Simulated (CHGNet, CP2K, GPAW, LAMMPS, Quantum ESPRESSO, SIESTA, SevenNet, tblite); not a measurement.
**SIESTA runs on amorphous Hg30S21Se9 (60 atoms)**

How do the settings of SIESTA change the result for amorphous Hg30S21Se9 (60 atoms)? A plane-wave run serves as the yardstick.

Method: the method is named at each step, in SIESTA 5.4.2.

### 1. Starting point

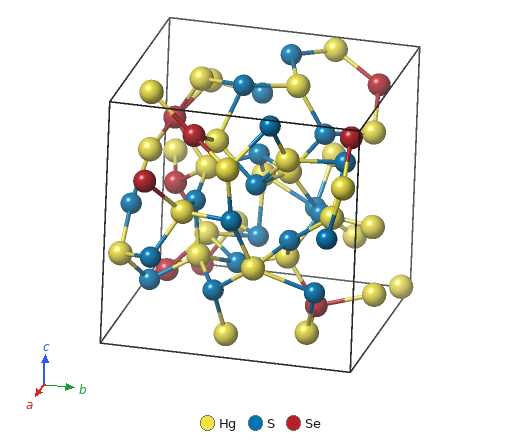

Start, viewed slightly off an axis; mercury yellow, sulfur blue, selenium red. Bonds to atoms that aren't drawn are left out.

The cell holds 60 atoms: 30 Hg, 21 S and 9 Se. Its edges and angles: a = 11.895 Å, b = 11.895 Å, c = 11.895 Å, α = 90.0°, β = 90.0°, γ = 90.0°. 60 atoms (30 Hg, 21 S, 9 Se) placed at random at 7.3 g/cm³, melted at 2500 K for 10 ps at fixed volume with the Stillinger-Weber II-VI potential (Zhou et al., Phys. Rev. B 88, 085309 (2013)). Quenched from 2500 K to 300 K at 3 K/ps and fixed volume, held 5 ps, then minimised at fixed cell.

The yardstick, on the same geometry:

| Quantity | Value |
| --- | --- |
| method | Kohn-Sham DFT, PBE, SSSP efficiency 1.3.0 pseudopotentials, plane waves (Quantum ESPRESSO 7.5); sssp-pbe-1.3.0-efficiency, cutoffs 55/440 Ry, Γ point |
| r.m.s. force component | 0.4116 eV/Å |
| longest force | 1.594 eV/Å |
| pressure | 0.3687 GPa |
| time | 11 min on 4 MPI ranks of Arm Neoverse V1, shared host |
| CPU time | 43 min |

### 2. PBE, DZP, shift 0.01 Ry, mesh 300 Ry

Method: Kohn-Sham DFT, PBE, PseudoDojo 0.4.1 norm-conserving pseudopotentials (converted to PSML), numerical atomic orbitals (DZP), diagonalisation.

The .psml files are PseudoDojo norm-conserving potentials that we converted to this format, checked against plane waves on the same files for H, C, O, Si, Ge and Ca alone.

The input, input.fdf:

```
SystemLabel cell
NumberOfAtoms 60
NumberOfSpecies 3
%block ChemicalSpeciesLabel
  1 80 Hg
  2 16 S
  3 34 Se
%endblock ChemicalSpeciesLabel
LatticeConstant 1.0 Ang
%block LatticeVectors
  11.89490 0.00000 0.00000
  0.00000 11.89490 0.00000
  0.00000 0.00000 11.89490
%endblock LatticeVectors
PAO.BasisSize DZP
PAO.EnergyShift 0.01 Ry
XC.Functional GGA
XC.Authors PBE
MeshCutoff 300 Ry
%block kgrid_Monkhorst_Pack
  1 0 0 0.0
  0 1 0 0.0
  0 0 1 0.0
%endblock kgrid_Monkhorst_Pack
SolutionMethod diagon
OccupationFunction FD
ElectronicTemperature 580 K
SCF.Mixer.Method Pulay
SCF.Mixer.Weight 0.15
SCF.Mixer.History 8
SCF.Mix Hamiltonian
MaxSCFIterations 300
SCF.DM.Tolerance 1e-04
SCF.H.Tolerance 1.0e-3 eV
WriteForces T
Write.HirshfeldPop T
Write.VoronoiPop T
Write.DM F
Write.H F
XML.Write F
AtomicCoordinatesFormat Fractional
%block AtomicCoordinatesAndAtomicSpecies
  0.07001 0.78688 0.21352 1
  0.06669 0.68095 0.97269 1
  0.95640 0.46892 0.76005 1
  0.50280 0.97084 0.14502 1
  0.73983 0.65799 0.74687 1
  0.72809 0.84180 0.52689 1
  0.51707 0.62223 0.26623 1
  0.79160 0.11802 0.98247 1
  0.43066 0.61959 0.94235 1
  0.32036 0.25321 0.24960 1
  0.42898 0.93780 0.39559 1
  0.75135 0.44220 0.00462 1
  0.44264 0.60232 0.58886 1
  0.07053 0.05949 0.48075 1
  0.86772 0.56686 0.33219 1
  0.85264 0.27396 0.52592 1
  0.76987 0.76878 0.05609 1
  0.01097 0.29852 0.18980 1
  0.12872 0.42830 0.44747 1
  0.15078 0.20781 0.81813 1
  0.79389 0.01922 0.30316 1
  0.41824 0.23149 0.92134 1
  0.61126 0.34534 0.74479 1
  0.64168 0.29702 0.27505 1
  0.95151 0.93143 0.73768 1
  0.14150 0.99522 0.05511 1
  0.04613 0.68580 0.53091 1
  0.29688 0.89770 0.73692 1
  0.59100 0.07616 0.67013 1
  0.40632 0.26527 0.55514 1
  0.93663 0.17202 0.35492 2
  0.62841 0.27196 0.49486 2
  0.94449 0.87302 0.51763 2
  0.47549 0.41349 0.20158 2
  0.43646 0.73484 0.75825 2
  0.92134 0.48433 0.53763 2
  0.53329 0.42503 0.95729 2
  0.81903 0.40022 0.20565 2
  0.64182 0.86644 0.72920 2
  0.66703 0.11123 0.16143 2
  0.85891 0.81323 0.25758 2
  0.65374 0.51740 0.59784 2
  0.23106 0.54221 0.99299 2
  0.39127 0.71958 0.41201 2
  0.18896 0.42907 0.21192 2
  0.16193 0.41805 0.79451 2
  0.68618 0.66715 0.39692 2
  0.62385 0.01627 0.45022 2
  0.86071 0.61111 0.92487 2
  0.29293 0.44353 0.59030 2
  0.16638 0.64747 0.35002 2
  0.54677 0.75201 0.08846 3
  0.01546 0.17157 0.00509 3
  0.12118 0.87189 0.86956 3
  0.29042 0.11427 0.43231 3
  0.36434 0.11804 0.72884 3
  0.33551 0.10455 0.08520 3
  0.81390 0.29904 0.83138 3
  0.78210 0.91837 0.88617 3
  0.98236 0.14767 0.68273 3
%endblock AtomicCoordinatesAndAtomicSpecies
```

Command:

```console
$ OMP_NUM_THREADS=1 mpirun -np 2 siesta < input.fdf > output.txt
```

Log:

```text
Version         : 5.4.2
reinit: System Name:
reinit: System Label: cell
initatom: Reading input for the pseudopotentials and atomic orbitals ----------
Species number:   1 Atomic number:   80 Label: Hg
Species number:   2 Atomic number:   16 Label: S
Species number:   3 Atomic number:   34 Label: Se
Ground state valence configuration (from tables):   6s02  6p00  5d10  5f00
Ground state valence configuration (from tables):   3s02  3p04  3d00  4f00
Ground state valence configuration (from tables):   4s02  4p04  4d00  4f00
---- Processing specs for species: Hg
GGA--PBE XC_GGA_X_PBE--XC_GGA_C_PBE pb
Semicore shell(s) with  8 electrons included in the valence for Hg
---- Processing specs for species: S
GGA--PBE XC_GGA_X_PBE--XC_GGA_C_PBE pb
---- Processing specs for species: Se
GGA--PBE XC_GGA_X_PBE--XC_GGA_C_PBE pb
Semicore shell(s) with 10 electrons included in the valence for Se
Semicore shell(s): 5s 5p
Fallback to non-perturbative polarization scheme for Hg
Please see the manual if this is not desired in principle
Semicore shell(s): 3d
Fallback to non-perturbative polarization scheme for Se
Please see the manual if this is not desired in principle
S pseudopotential only contains V_ls up to l=2 -- lmxkb reset.
Se pseudopotential only contains V_ls up to l=2 -- lmxkb reset.
Using PAO.SplitTailNorm
%block ChemicalSpeciesLabel
    1   80 Hg                      # Species index, atomic number, species label
    2   16 S                       # Species index, atomic number, species label
    3   34 Se                      # Species index, atomic number, species label
%endblock ChemicalSpeciesLabel
%block PAO.Basis                 # Define Basis set
Hg                    5                    # Species label, number of l-shells
 n=5   0   1                         # n, l, Nzeta
   2.369
   1.000
 n=6   0   2                         # n, l, Nzeta
   5.037      3.572
   1.000      1.000
 n=5   1   1                         # n, l, Nzeta
   2.777
[...]
4.308      2.870
[...]
S                     2                    # Species label, number of l-shells
[...]
n=3   1   2 P   1                   # n, l, Nzeta, Polarization, NzetaPol
[...]
Se                    4                    # Species label, number of l-shells
[...]
5.831      4.139
   1.000      1.000
 n=3   2   1                         # n, l, Nzeta
[...]
n=4   2   1                         # n, l, Nzeta
   5.831
   1.000
%endblock PAO.Basis
coor:   Atomic-coordinates input format  =     Fractional
siesta: System type = bulk
initatomlists: Number of atoms, orbitals, and projectors:     60  1005  1290
siesta: ******************** Simulation parameters ****************************
Total number of electrons:   870.000000
Total ionic charge:   870.000000
 Kpoints in:            1 . Kpoints trimmed:            1
siesta: k-grid: Number of k-points = 1
siesta: k-points from Monkhorst-Pack grid
siesta: k-cutoff (effective) =     5.947 Ang
siesta: k-point supercell and displacements
siesta: k-grid:     1     0     0      0.000
siesta: k-grid:     0     1     0      0.000
siesta: k-grid:     0     0     1      0.000
                     ====================================
                        Single-point calculation
                     ====================================
outcell: Unit cell vectors (Ang):
       11.894900    0.000000    0.000000
        0.000000   11.894900    0.000000
        0.000000    0.000000   11.894900
outcell: Cell vector modules (Ang)   :   11.894900   11.894900   11.894900
outcell: Cell angles (23,13,12) (deg):     90.0000     90.0000     90.0000
outcell: Cell volume (Ang**3)        :   1682.9933
Gamma-point calculation with multiply-connected orbital pairs
Gamma-point calculation with multiply-connected orbital pairs
Folding of H and S implicitly performed
Folding of H and S implicitly performed
new_DM -- step:     1
Initializing Density Matrix...
Attempting to read DM from file... Failed...
DM filled with atomic data:
InitMesh: MESH = 128 x 128 x 128 = 2097152
InitMesh: Mesh cutoff (required, used) =   300.000   320.037 Ry
stepf: Fermi-Dirac step function
        iscf     Eharris(eV)        E_KS(eV)     FreeEng(eV)     dDmax    Ef(eV) dHmax(eV)
   scf:    1  -169792.639286  -171025.244217  -171025.532200  1.959702  0.277778 42.786454
   scf:    2  -172224.141249  -171722.721207  -171722.876422  1.025248 -1.158992 21.383895
   scf:    3  -171954.906089  -171881.561602  -171881.750972  1.502731 -1.293965 10.006894
[...]
scf:   21  -171908.235156  -171908.235135  -171908.417052  0.000106 -1.920736  0.000663
   scf:   22  -171908.235149  -171908.235142  -171908.417053  0.000051 -1.920763  0.000333
SCF Convergence by DM+H criterion
max |DM_out - DM_in|         :     0.0000509756
max |H_out - H_in|      (eV) :     0.0003334420
SCF cycle converged after 22 iterations
Using DM_out to compute the final energy and forces
siesta: E_KS(eV) =          -171908.2351
siesta: E_KS - E_eggbox =   -171908.2351
siesta: Atomic forces (eV/Ang):
     1    0.327243    0.191486   -0.574662
     2    0.586825   -0.492798    0.387726
     3    0.396700   -0.417121   -0.025671
[...]
59    0.004256    0.295545   -0.277491
    60    0.146985   -0.291103   -1.220957
----------------------------------------
   Tot   -0.003692    0.012106   -0.088400
----------------------------------------
   Max    1.394696
   Res    0.513720    sqrt( Sum f_i^2 / 3N )
----------------------------------------
   Max    1.394696    constrained
Stress tensor Voigt[x,y,z,yz,xz,xy] (kbar):       38.12       44.58       37.03       -0.02       -2.22        2.41
(Free)E + p*V (eV/cell)  -171950.3367
Target enthalpy (eV/cell)  -171908.4171
siesta: Program's energy decomposition (eV):
siesta: Ebs     =    -27766.106851
siesta: Eions   =    221810.892697
siesta: Ena     =     24101.732004
siesta: Ekin    =     60554.827365
siesta: Enl     =     -7222.601773
siesta: DEna    =      2574.751760
siesta: DUscf   =       179.786491
siesta: Ex      =    -28552.472936
siesta: Ec      =     -1733.365356
siesta: Exc     =    -30285.838292
siesta: Eharris =   -171908.235149
siesta: Etot    =   -171908.235142
siesta: FreeEng =   -171908.417053
siesta: Final energy (eV):
siesta:  Band Struct. =  -27766.106851
siesta:       Kinetic =   60554.827365
siesta:       Hartree =   57932.713819
siesta:         Exch. =  -28552.472936
siesta:         Corr. =   -1733.365356
siesta:   Exch.-corr. =  -30285.838292
siesta:  Ion-electron = -181734.925590
siesta:       Ion-ion =  -78375.012444
siesta:         Total = -171908.235142
siesta:         Fermi =      -1.920763
siesta: Stress tensor (static) (eV/Ang**3):
siesta:     0.023790    0.001505   -0.001383
siesta:     0.001505    0.027822   -0.000013
siesta:    -0.001383   -0.000013    0.023112
siesta: Cell volume =       1682.993295 Ang**3
siesta: Pressure (static):
siesta:                Solid            Molecule  Units
siesta:          -0.00027128         -0.00017525  Ry/Bohr**3
siesta:          -0.02490778         -0.01609040  eV/Ang**3
siesta:         -39.90667094        -25.77966652  kBar
    Orbital volume contribution        =          22.716066 eV
    (Free)E + p_basis*V_orbitals       =     -171885.700987 eV
    (Free)Eharris+ p_basis*V_orbitals  =     -171885.700994 eV
Hirshfeld Atomic Populations:
Atom #   charge [q] valence [e]  Species
     1     0.398606   19.601394  Hg
     2     0.599758   19.400242  Hg
     3     0.653835   19.346165  Hg
[...]
31    -0.725583    6.725583  S
    32    -0.683528    6.683528  S
    33    -0.705276    6.705276  S
[...]
52    -0.683162   16.683162  Se
    53    -0.680743   16.680743  Se
    54    -0.717551   16.717551  Se
[...]
--------------------
 Total    -0.000081
Voronoi Atomic Populations:
Atom #   charge [q] valence [e]  Species
[...]
29     0.495905   19.504095  Hg
    30     0.626346   19.373654  Hg
[...]
50    -0.584925    6.584925  S
    51    -0.538451    6.538451  S
[...]
59    -0.438688   16.438688  Se
    60    -0.592485   16.592485  Se
--------------------
 Total    -0.000082
```

Banners, paths, timers and routine set-up lines are dropped from the logs unmarked, and long logs keep their key lines alone; longer cuts are marked.

Compared with the plane-wave run:

| Item | Value |
| --- | --- |
| r.m.s. force component | 0.5137 eV/Å |
| r.m.s. difference of force components | 202.1 meV/Å |
| longest difference of force vectors | 984.9 meV/Å |
| force difference over r.m.s. force | 49.11 % |
| slope of forces against the reference's | 1.158 |
| correlation of force components | 0.928 |
| pressure | -3.991 GPa |
| pressure difference | -4.359 GPa |

This run lies far from the reference in forces at the same functional. Basis and potentials both differ; the latter hold 870 valence electrons against the reference's 780.

Length of the force difference by element (eV/Å):

```
element  atoms  mean  most
     Hg     30  0.31  0.52
      S     21  0.30  0.98
     Se      9  0.29  0.77
```

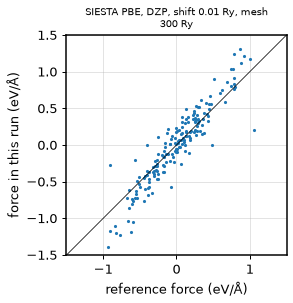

Force components against those of the reference; the line marks equality.

Local excerpt of 9 atoms (numbers count through the whole input) about Hg1, whose charge lies farthest from its element's mean; x, y, z are measured from there.

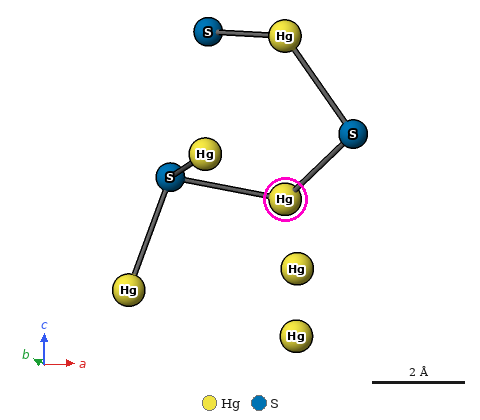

The atoms of the table, within 4.0 Å (arrows a, b, c point along x, y, z); some may hide others; the central atom is ringed.

```csv
atom,x,y,z,distance (Å),Hirshfeld charge (e),Fx,Fy,Fz (eV/Å)
Hg1,0.00,0.00,0.00,0.00,0.40,0.33,0.19,-0.57
S41,-2.51,0.31,0.52,2.58,-0.68,-0.35,-0.12,-1.11
S51,1.15,-1.66,1.62,2.59,-0.56,-1.18,0.34,0.52
Hg2,-0.04,-1.26,-2.86,3.13,0.60,0.59,-0.49,0.39
Hg26,0.85,2.48,-1.88,3.23,0.53,-0.47,-0.68,0.74
Hg15,-2.41,-2.62,1.41,3.83,0.69,-0.21,0.31,0.20
Hg27,-0.28,-1.20,3.78,3.97,0.61,0.00,-0.11,-1.20
Hg17,-3.57,-0.22,-1.87,4.04,0.66,0.39,0.12,0.91
S33,-1.49,1.02,3.62,4.05,-0.71,0.44,-0.23,1.17
```

Forces lie 49 % from the reference's.

### 3. PBE, SZ, shift 0.02 Ry, mesh 300 Ry

Method: Kohn-Sham DFT, PBE, PseudoDojo 0.4.1 norm-conserving pseudopotentials (converted to PSML), numerical atomic orbitals (SZ), diagonalisation.

Edit input.fdf of step 2 so:

```diff
@@ -14,4 +14,4 @@
 %endblock LatticeVectors
-PAO.BasisSize DZP
-PAO.EnergyShift 0.01 Ry
+PAO.BasisSize SZ
+PAO.EnergyShift 0.02 Ry
 XC.Functional GGA
```

Command:

```console
$ OMP_NUM_THREADS=1 siesta < input.fdf > output.txt
```

Log:

```text
Version         : 5.4.2
reinit: System Name:
reinit: System Label: cell
initatom: Reading input for the pseudopotentials and atomic orbitals ----------
Species number:   1 Atomic number:   80 Label: Hg
Species number:   2 Atomic number:   16 Label: S
Species number:   3 Atomic number:   34 Label: Se
Ground state valence configuration (from tables):   6s02  6p00  5d10  5f00
Ground state valence configuration (from tables):   3s02  3p04  3d00  4f00
Ground state valence configuration (from tables):   4s02  4p04  4d00  4f00
---- Processing specs for species: Hg
[... lines left out ...]
        iscf     Eharris(eV)        E_KS(eV)     FreeEng(eV)     dDmax    Ef(eV) dHmax(eV)
[... lines left out ...]
SCF Convergence by DM+H criterion
[... lines left out ...]
SCF cycle converged after 50 iterations
[... lines left out ...]
   Max    9.056656
[... lines left out ...]
   Max    9.056656    constrained
Stress tensor Voigt[x,y,z,yz,xz,xy] (kbar):      145.19      178.54      106.91       -9.88      -16.12      -17.99
[... lines left out ...]
siesta: FreeEng =   -171405.959046
[... lines left out ...]
siesta:         Fermi =       7.886285
[... lines left out ...]
siesta:    -0.011230    0.111438   -0.006168
siesta:    -0.010060   -0.006168    0.066728
siesta: Cell volume =       1682.993295 Ang**3
siesta: Pressure (static):
siesta:                Solid            Molecule  Units
siesta:          -0.00097582         -0.00110174  Ry/Bohr**3
siesta:          -0.08959525         -0.10115751  eV/Ang**3
siesta:        -143.54740957       -162.07219133  kBar
    Orbital volume contribution        =           9.226728 eV
    (Free)E + p_basis*V_orbitals       =     -171396.732318 eV
    (Free)Eharris+ p_basis*V_orbitals  =     -171396.732314 eV
Hirshfeld Atomic Populations:
Atom #   charge [q] valence [e]  Species
     1     1.170669   18.829331  Hg
     2     1.260734   18.739266  Hg
     3     1.330608   18.669392  Hg
[...]
31    -1.349682    7.349682  S
    32    -1.433426    7.433426  S
    33    -1.384162    7.384162  S
[...]
52    -1.333879   17.333879  Se
    53    -1.333961   17.333961  Se
    54    -1.349361   17.349361  Se
[...]
--------------------
 Total    -0.000005
Voronoi Atomic Populations:
Atom #   charge [q] valence [e]  Species
[...]
29     1.415240   18.584760  Hg
    30     1.394649   18.605351  Hg
[...]
50    -1.369341    7.369341  S
    51    -1.261566    7.261566  S
[...]
59    -1.405033   17.405033  Se
    60    -1.426745   17.426745  Se
--------------------
 Total    -0.000005
```

Compared with the plane-wave run:

```
r.m.s. force component                  : 2.724 eV/Å
r.m.s. difference of force components   : 2581 meV/Å
longest difference of force vectors     : 10700 meV/Å
force difference over r.m.s. force      : 627.2 %
slope of forces against the reference's : 2.733
correlation of force components         : 0.4129
pressure                                : -14.35 GPa
pressure difference                     : -14.72 GPa
```

This is a coarse setting, run to see what it loses.

Against the first run (49 %), the force difference from the reference is 627 % (50 SCF steps against 22).

### 4. PBE, SZ, shift 0.01 Ry, mesh 300 Ry

Method: Kohn-Sham DFT, PBE, PseudoDojo 0.4.1 norm-conserving pseudopotentials (converted to PSML), numerical atomic orbitals (SZ), diagonalisation.

Edit input.fdf of step 3 so:

```diff
@@ -15,3 +15,3 @@
 PAO.BasisSize SZ
-PAO.EnergyShift 0.02 Ry
+PAO.EnergyShift 0.01 Ry
 XC.Functional GGA
```

Log:

```text
Version         : 5.4.2
reinit: System Name:
reinit: System Label: cell
initatom: Reading input for the pseudopotentials and atomic orbitals ----------
Species number:   1 Atomic number:   80 Label: Hg
Species number:   2 Atomic number:   16 Label: S
Species number:   3 Atomic number:   34 Label: Se
Ground state valence configuration (from tables):   6s02  6p00  5d10  5f00
[... lines left out ...]
SCF Convergence by DM+H criterion
[... lines left out ...]
SCF cycle converged after 38 iterations
[... lines left out ...]
   Max    9.165215
[... lines left out ...]
   Max    9.165215    constrained
Stress tensor Voigt[x,y,z,yz,xz,xy] (kbar):      115.53      146.92       77.65       -9.53      -15.78      -17.08
[... lines left out ...]
siesta: FreeEng =   -171574.450026
[... lines left out ...]
siesta:         Fermi =       6.591497
[... lines left out ...]
siesta:        -113.36659169       -129.81636008  kBar
[... lines left out ...]
    (Free)Eharris+ p_basis*V_orbitals  =     -171562.533988 eV
Hirshfeld Atomic Populations:
Atom #   charge [q] valence [e]  Species
     1     1.121916   18.878084  Hg
     2     1.202511   18.797489  Hg
     3     1.266829   18.733171  Hg
[...]
31    -1.282064    7.282064  S
    32    -1.362784    7.362784  S
    33    -1.314090    7.314090  S
[...]
52    -1.262000   17.262000  Se
    53    -1.268409   17.268409  Se
    54    -1.275872   17.275872  Se
[...]
--------------------
 Total     0.000008
Voronoi Atomic Populations:
Atom #   charge [q] valence [e]  Species
[...]
29     1.363325   18.636675  Hg
    30     1.344790   18.655210  Hg
[...]
50    -1.318631    7.318631  S
    51    -1.214405    7.214405  S
[...]
59    -1.358845   17.358845  Se
    60    -1.378046   17.378046  Se
--------------------
 Total     0.000007
```

Against the reference:

| Property | Result |
| --- | --- |
| r.m.s. force component | 2.654 eV/Å |
| r.m.s. difference of force components | 2508 meV/Å |
| longest difference of force vectors | 10750 meV/Å |
| force difference over r.m.s. force | 609.4 % |
| slope of forces against the reference's | 2.728 |
| correlation of force components | 0.4229 |
| pressure | -11.34 GPa |
| pressure difference | -11.71 GPa |

This is a coarse setting, run to see what it loses.

Against the first run (49 %), the force difference from the reference is 609 % (38 SCF steps against 22), with 465 basis functions against 1005: the smaller basis costs accuracy.

(Continued in part 2 of 2.)

[Also dropped from logs without a mark: logging warnings of Python, and SIESTA's first energy breakdown and zero terms.]

[Logs are printed without paths, hosts, clocks, repeated set-up lines and the standing remarks that a program may print on its own settings, such as how far it seeks lower states.]

[Hosts, paths, dates, database ids (printed as entryN), source tags and the programs' standing remarks are cut or masked in the printed files.]
